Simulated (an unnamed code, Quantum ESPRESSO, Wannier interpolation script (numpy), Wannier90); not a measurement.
# Cr: spin Hall conductivity from Wannier functions, part 2 of 2

How well does Cr turn a charge current into a spin current?

unnamed code; PBE, plane waves, spinors with spin–orbit coupling; Wannier interpolation.

So far. Step 2 (SCF on spinors): The moments are lost. Step 3 (Overlaps and projections): The run wrote the overlaps, projections and energies for the next step.

**4. Sums over the zone**

Level of this step: Wannier interpolation of PBE plane-wave DFT on spinors with spin-orbit coupling, norm-conserving fully relativistic potentials; rigid bands, intrinsic parts; majority spin along the axis (Wannier interpolation script (numpy)).

The spin Berry curvature peaks sharply where spin–orbit coupling splits states near the Fermi energy, so the sum is repeated on finer meshes, and a temperature smooths the occupation step.

A script picks the subspace from the projections, lowers the spread by a short descent, and takes spin and orbital operators from the orthonormalised projections. Pairs of states closer than 0.02 eV are damped in the spin and orbital sums (the key broadening serves the optics alone). Meshes are rounded to multiples of the Wannier mesh, and the results are averaged over the point group, which imposes its zeros and equalities. The tops of the windows are set anew from the energies on the Wannier mesh. Vectors are given as (σ_yz, σ_zx, σ_xy). The axis is that of the majority spin, which the programs print as a positive magnetization (up less down electrons); the magnetic moment of electrons points against their spin, so papers that count along it give the other sign.

Contents of berry.in:

```
seed = w
model = projections
fermi_energy = 17.04573
temperature = 200
threads = 2
electrons = 12
meshes = 25 25 25  55 55 55  85 85 85
reduce_mesh = true
outer_window = 9.36 59.65
frozen_window = 9.36 20.05
subspace_iterations = 15
spread_steps = 150
start = atomic
broadening = 0.05
bands_file = bands.tsv
path = 0 0 0  0 1 0  0.5 0.5 0  0 0 0  0.5 0.5 0.5  0 1 0
check_window = 1.5
```

The run is started by

```sh
> python berry.py berry.in
```

Log:

```text
Wannier interpolation of Berry-phase quantities

 bands 86, functions 36, k-points 125 (5 5 5), neighbours 6
 states in the outer window: 58 to 66; frozen: 20 to 24
 subspace: Omega_I = 24.4388 A^2 after 15 iterations; least singular value of the projections 2.98e-02; spread descent 44 steps; share on the trial orbitals 0.9907
 total spread 39.5617 A^2
   n      centre (A)                     spread (A^2)
   1    0.0000    0.0000    0.0000     1.5128
   2    0.0000    0.0000    0.0000     1.5128
   3    1.4844    1.4844    1.4844     1.5128
   4    1.4844    1.4845    1.4844     1.5128
   5    0.0000    0.0000    0.0000     1.8067
   6    0.0000    0.0000    0.0000     1.8067
[...]
sums are averaged over 96 operations of the point group (48 with time reversal)
 Fermi level of the model for 12 electrons at 200 K: 17.0067 eV (-39 meV from the typed one)

 bands on the path within 1.5 eV of the Fermi level: miss against the run's own, r.m.s. 9.6 meV, largest 56 meV (1688 levels)
 model ready after 19 s

 anomalous Hall conductivity at the Fermi level (S/cm)
   mesh            T = 0: yz          zx          xy    |  T: yz          zx          xy       seconds   points summed
   25   25   25          0.0         0.0         0.0  |         0.0         0.0         0.0      22.7     15625
   55   55   55          0.0         0.0         0.0  |         0.0         0.0         0.0      10.3      7000
   85   85   85          0.0         0.0         0.0  |         0.0         0.0         0.0      30.0     20625
 mesh 25 25 25: spin Hall z:xy x:yz y:zx    -166.9    -166.9    -166.9; orbital    4583.2    4583.2    4583.2; Nernst   0.000   0.000   0.000
 mesh 55 55 55: spin Hall z:xy x:yz y:zx    -165.0    -165.0    -165.0; orbital    4579.4    4579.4    4579.4; Nernst   0.000   0.000   0.000
 mesh 85 85 85: spin Hall z:xy x:yz y:zx    -170.7    -170.7    -170.7; orbital    4580.9    4580.9    4580.9; Nernst   0.000   0.000   0.000
 largest part removed by the averaging on the shifted mesh 25 25 25 (noise of model and mesh): ahc 0, shc 8, ohc 31

 at the Fermi level, T = 200 K: states below 11.999, density of states 1.484 /eV a cell
[...]
plasma energies xx yy zz (eV):    6.099    6.099    6.099
[...]
spin Hall conductivity ((hbar/e) S/cm); rows current, columns field
   x         0.0        0.0        0.0
             0.0        0.0     -170.7
             0.0      170.7        0.0
   y         0.0        0.0      170.7
             0.0        0.0        0.0
          -170.7        0.0        0.0
   z         0.0     -170.7        0.0
           170.7        0.0        0.0
             0.0        0.0        0.0
 orbital (atom-centred) Hall conductivity ((hbar/e) S/cm); rows current, columns field
   x         0.0        0.0        0.0
             0.0        0.0     4580.9
             0.0    -4580.9        0.0
   y         0.0        0.0    -4580.9
             0.0        0.0        0.0
          4580.9        0.0        0.0
   z         0.0     4580.9        0.0
         -4580.9        0.0        0.0
             0.0        0.0        0.0
[...]
done after 82 s
```

Run time: 83 s. Hardware: 2 threads of Arm Neoverse V1, shared host; peak memory 0.6 GiB.

Counting electrons on the dense mesh moves the Fermi energy by -39 meV from the typed one; the mesh and smearing of the self-consistent run and the miss of the model all enter. All sums of the script use the moved value.

The model follows the run's bands within 1.5 eV of the Fermi energy to 9.6 meV r.m.s. and 56 meV at worst, inside the 50 and 400 meV that were set as limits.

Wannier model against the run's bands. Electronic bands along the path, in eV, zero at the Fermi level of the self-consistent run; # counts the bands kept:

```
point    #11    #12   #13   #14   #15   #16   #17   #18
    Γ  -0.78  -0.78  0.95  0.95  0.95  0.95  2.03  2.03
    H  -0.78  -0.78  0.95  0.95  0.95  0.95  2.03  2.03
    N   0.78   0.78  0.93  0.93  0.93  0.93  1.19  1.19
    Γ  -0.78  -0.78  0.95  0.95  0.95  0.95  2.03  2.03
    P  -2.10  -2.10  1.26  1.26  1.26  1.26  1.26  1.26
    H  -0.78  -0.78  0.95  0.95  0.95  0.95  2.03  2.03
```

The same for DFT:

```
point    #11    #12   #13   #14   #15   #16   #17   #18
    Γ  -0.78  -0.78  0.95  0.95  0.95  0.95  2.03  2.03
    H  -0.78  -0.78  0.95  0.95  0.95  0.95  2.03  2.03
    N   0.72   0.72  0.92  0.92  0.92  0.92  1.22  1.22
    Γ  -0.78  -0.78  0.95  0.95  0.95  0.95  2.03  2.03
    P  -2.11  -2.11  1.27  1.27  1.27  1.27  1.27  1.27
    H  -0.78  -0.78  0.95  0.95  0.95  0.95  2.03  2.03
```

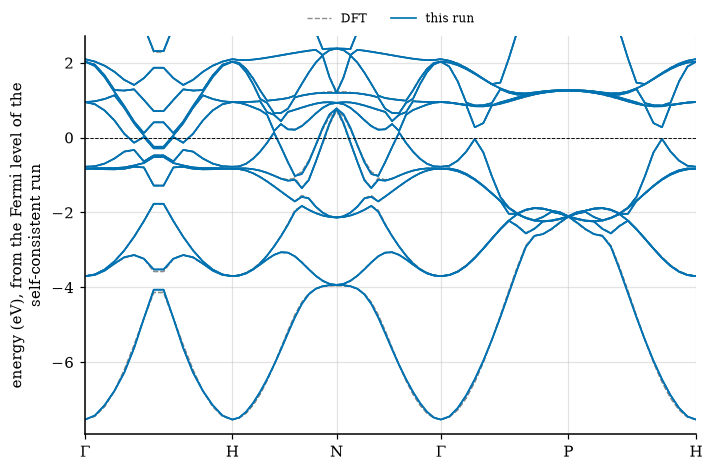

Electronic bands along the path; dashed: DFT.

On the meshes from coarse to fine the spin Hall component z:xy at 200 K reads -167, -165 and -171 (hbar/e) S/cm. The last step changes it by about 3 %.

T = 200 K, mesh [85, 85, 85]. The spin Hall conductivity, z:xy = x:yz = y:zx by shift of the Fermi energy, zero at the neutral filling:

```
shift of the Fermi energy (eV)  spin Hall conductivity, z:xy = x:yz = y:zx ((hbar/e) S/cm)
                         -1.50                                                        -170
                         -1.25                                                        -143
                         -1.00                                                       -76.7
                         -0.75                                                        -231
                         -0.50                                                        -256
                         -0.25                                                        -212
                          0.00                                                        -171
                          0.25                                                        -149
                          0.50                                                        -124
                          0.75                                                        -110
                          1.00                                                         210
                          1.25                                                        65.5
                          1.50                                                         120
```

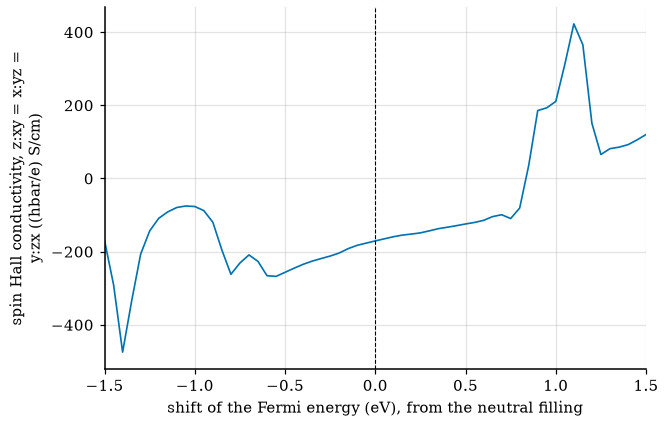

Spin Hall conductivity, z:xy = x:yz = y:zx against shift of the Fermi energy.

Lorentzian half width 0.05 eV; sound only where both levels lie in the frozen window. The interband conductivity, Re xx = Re yy = Re zz by photon energy:

```
photon energy (eV)  interband conductivity, Re xx = Re yy = Re zz (S/cm)
             0.000                                                   811
             0.500                                                  2085
             1.000                                                  6798
             1.500                                                  8943
             2.000                                                 10630
             2.500                                                 14707
             3.000                                                 13327
             3.500                                                 10445
             4.000                                                  5338
             4.500                                                  3622
             5.000                                                  2471
             5.500                                                  2127
             6.000                                                  5816
```

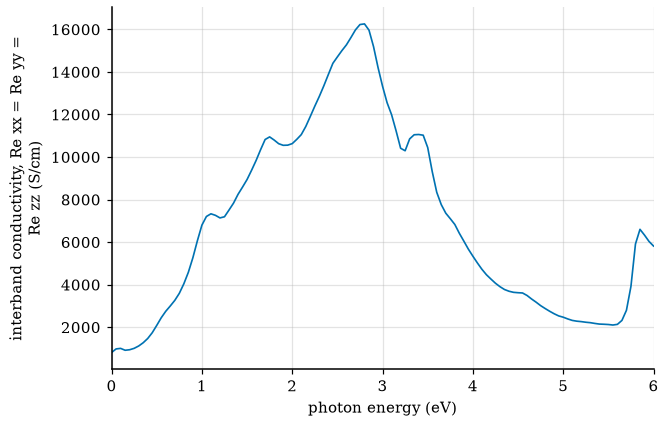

Interband conductivity, Re xx = Re yy = Re zz, plotted against photon energy.

**5. A check by hand**

The volume an atom is 13.08 Å³, and its cube root, d = 2.36 Å, serves as a length scale. One conductance quantum over that length gives (e²/h)/d = 3.874×10⁻⁵ S / 2.36×10⁻⁸ cm = 1642 S/cm. The computed -171 (ħ/e) × S/cm is -0.10 of that. For a sample with a resistivity of 50 μΩ cm (σ = 2×10⁴ S/cm, a value assumed for the example) the spin Hall angle, θ = (2e/ħ) σ_s/σ, would be 2 × -171/20000 = -1.7 %; authors who leave out the factor 2 quote half of that.

**6. What came out**

| Item | Value |
| --- | --- |
| state | non-magnetic |
| spin Hall conductivity z:xy (spin:current,field) at 200 K | -171 (hbar/e) S/cm |
| Wannier functions | 36, miss along the path 9.6 meV r.m.s. near the Fermi energy |

In words: The spin Hall conductivity z:xy is -171 (hbar/e) S/cm. Within ±1.0 eV this spin Hall component is largest in size, about -268, with the Fermi energy shifted by -0.55 eV, and it changes sign in that range; away from zero shift the mesh wasn't checked. Along the transition series the intrinsic spin Hall conductivity tends to be negative up to about seven s and d electrons an atom and positive beyond, following the sign of L·S. This crystal has 6, and its sign follows the trend. Only the intrinsic part is computed; wherever there are carriers, scattering adds side-jump and skew parts of either sign. The typed moments were lost or fell under 0.15 μB, so the values are those of a state taken as non-magnetic.

[Logs and program files are shortened in this print: banners, set-up blocks, solver, clock and traceback lines can be left out without a mark of their own.]

[Logs are printed without paths, hosts, clocks, repeated set-up lines and the standing remarks that a program may print on its own settings, such as how far it seeks lower states.]

[Hosts, paths, dates, database ids (printed as entryN), source tags and the programs' standing remarks are cut or masked in the printed files.]

[Where a cell is said to come from a database of computed structures, the database is the Materials Project.]

[Lattice constants of own cells that a recipe calls measured were typed without a cited source.]

[This study's Quantum ESPRESSO runs used version 7.5.]
